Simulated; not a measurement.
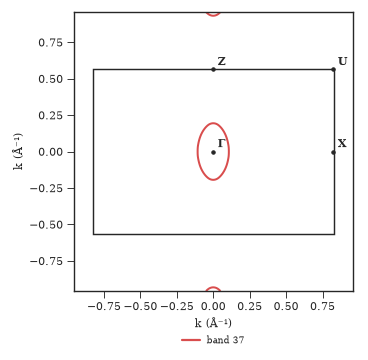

Constant-energy contours of a GaSeCl monolayer (space group of the slab cell Pmn2_1), 0.20 eV above the conduction-band minimum (one colour a band).

Level of theory: DFT PBE, scalar-relativistic, plane waves, PAW; levels and slopes on a dense k mesh at the converged density. No spin polarisation. Mesh 52×36×1, interpolated with the band slopes. Cell and positions as given, without relaxation (largest force 0.3 eV/Å). The cell comes from a database of computed structures, not from a measurement.

Masses come from a second pass at points close to the extrema; at the energies drawn a band may no longer be parabolic.

> Describe the band extrema that these surfaces surround.

Band 37 forms the conduction edge. Within this energy: one minimum at Γ, principal masses 0.20 and 0.57 mₑ. Further from the edge, not drawn: two equivalent minima on the Γ–Z line, 0.41 eV above the edge, principal masses 0.23 and 1.69 mₑ; four equivalent minima away from the named points and lines, 0.78 eV above the edge, principal masses 0.95 and 3.01 mₑ; one minimum at U, 0.81 eV above the edge, two bands meeting there.

> And the gap?

The gap is direct, 2.83 eV at this level of theory, which underestimates gaps and can reorder valleys that lie close.

Spin-orbit coupling, left out here, can change the gap, its kind, the place of the band edges and the masses, since the compound holds Se.

Time and hardware: the run behind this (6 atoms in its input) took 3.4 min on 2 threads of Intel Xeon 6975P-C (Granite Rapids), with a peak memory of 3.6 GiB. Command: `dft run input.yaml --threads 2 --pin off --max-ram 5120MiB --backend cpu --events-out ev --progress --plain --runs-dir out`. The host was shared, so the time is rough. The program was a development build.
